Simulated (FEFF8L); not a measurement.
# EXAFS of ZrS₃ at the Zr K edge

ZrS₃ (space group P2₁/m, No. 11); a = 5.178 Å, b = 3.652 Å, c = 9.198 Å and β = 97.4°. The EXAFS of the Zr atoms was computed with FEFF from the structure: scattering paths within 5.4 Å, amplitude factor 1. Left: the oscillations, weighted by k². Right: the size of their Fourier transform over k from 3 to 14.5 1/Å. Ticks at the foot mark the neighbours' distances.

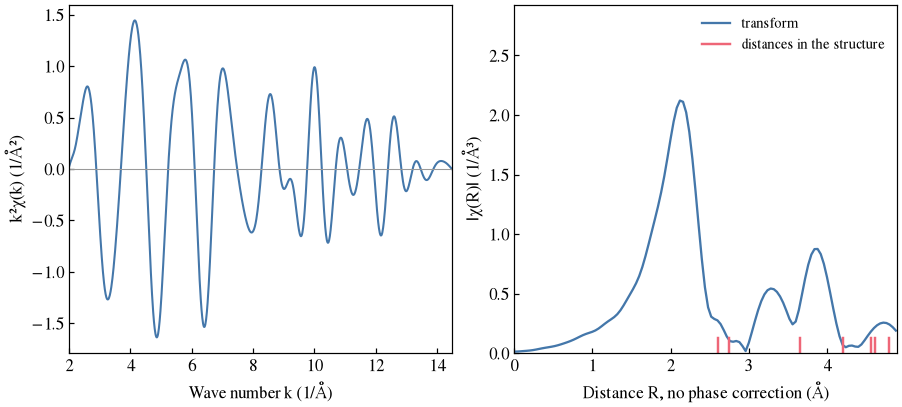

The nearest neighbours are six S at 2.61 Å, two S at 2.74 Å, two Zr at 3.65 Å and four Zr at 4.21 Å. The transform's peaks needn't stand at these distances: no phase correction is made, shells interfere, scattering over several neighbours adds peaks of its own, and a heavy neighbour alone can give two peaks. Thermal motion is put in for 77 K by a Debye model, whose Debye temperature of 280 K is assumed. One Debye temperature serves for all pairs, so stiff bonds are damped too much and soft ones too little. The cell is a computed one, so distances may differ a little from measured ones.

Wall times in the study that this comes from, which may hold more runs than are used here (FEFF8L, ZrS3, core hole full), all on 1 thread of Arm Neoverse V1, shared host:

| run | wall time |
| --- | --- |
| EXAFS paths | 7.3 s |
| EXAFS from stored paths | 0.07 s |

Each time is that of one step. Some steps read the files of earlier runs, which need not all be listed here.
